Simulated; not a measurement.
# Magnetic order in a calculation of NaNiO₂

NaNiO₂, monoclinic, space group P2₁/m (No. 11). Collinear spins, r²SCAN+U. Arrows show the moments; their direction in space is only a way to draw them. Other atoms are drawn small. Thin lines mark a cell that repeats in the calculation.

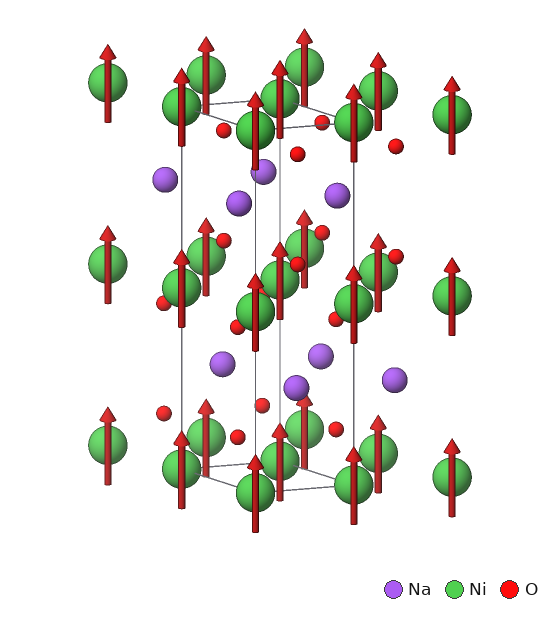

The Ni atoms carry 1.02 μB each, as the program attributes them to the atoms. All Ni moments point the same way: the order is ferromagnetic. Whether this order is the lowest in energy takes runs of other orders to tell.

Measured cost: 79 s on 4 threads of Arm Neoverse V1, shared host (SCF, r2SCAN+U, spin-polarised, NaNiO2, 8 atoms, k-mesh 10×4×10, cutoff 500 eV).
